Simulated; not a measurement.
System: YCl (slab).

The calculation's input:

```
crystal:
  lattice:
    - [3.6876373172, 0.0, 0.0]
    - [-1.8438186586, 3.1935875966, 0.0]
    - [0.0, 0.0, 30.2242210662]
  atoms:
    - { symbol: Cl, position: [0.0, 0.0, 0.1488872117] }
    - { symbol: "Y", position: [0.3333333333, 0.6666666667, 0.2073531718] }
    - { symbol: "Y", position: [0.6666666667, 0.3333333333, 0.30091834] }
    - { symbol: Cl, position: [0.0, 0.0, 0.3593843001] }
    - { symbol: Cl, position: [0.3333333333, 0.1666666667, 0.4771706275] }
    - { symbol: "Y", position: [0.6666666667, 0.8333333333, 0.5356365877] }
    - { symbol: "Y", position: [1.0, 0.5, 0.6292017558] }
    - { symbol: Cl, position: [0.3333333333, 0.1666666667, 0.6876677159] }
basis:
  ecutwfc: 420
kpoints:
  mp_grid: { grid: [9, 9, 1] }
hamiltonian:
  xc: pbe
  dispersion: d3bj
scf:
  occupations: { method: gaussian, width: 0.1 }
output:
  forces: true
  eigenvalues: true
  write_density: true
  write_potential: true
  elf: true
  volumetric_format: npy
efield:
  axis: 3
  dipole_correction: true
  ramp_width: 0.04
```

Command:

```sh
dft run input.yaml --threads 1 --pin off --max-ram 3072MiB --backend cpu --events-out ev --progress --plain --runs-dir out
```

Theory: DFT PBE+D3(BJ), scalar-relativistic, plane waves, PAW.

Predict the valence pseudo-density and electron localisation function between the atoms.

Y–Cl (2.77 Å): the density is about 0.25 e/Å³ at the midpoint; the ELF peaks at about 0.85 in the valence shell of Cl, 0.8 Å from its nucleus, and is about 0.20 at the midpoint: no localised pair shows between them.

Metal or insulator at this level of theory?

It is gapless in this calculation (a metal or semimetal).

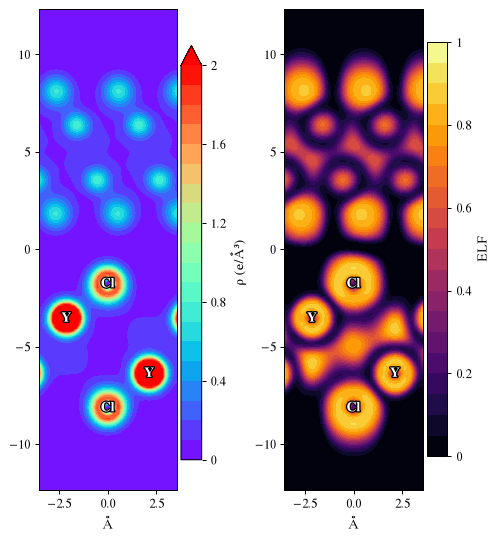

Computed valence pseudo-density and electron localisation function on the (110) plane of the calculation cell, a cut from vacuum to vacuum, in this order. Atoms just off the plane (Cl, 0.9 Å away and Y, 0.9 Å away) can leave unmarked features too.

In a PAW calculation such maps are meaningful between the atoms, not at the nuclei.

The PBE+D3(BJ) single point behind this (8 atoms in its input) took 54 s of wall time on one thread of Arm Neoverse V1. The host was shared with other jobs. The program was a development build.
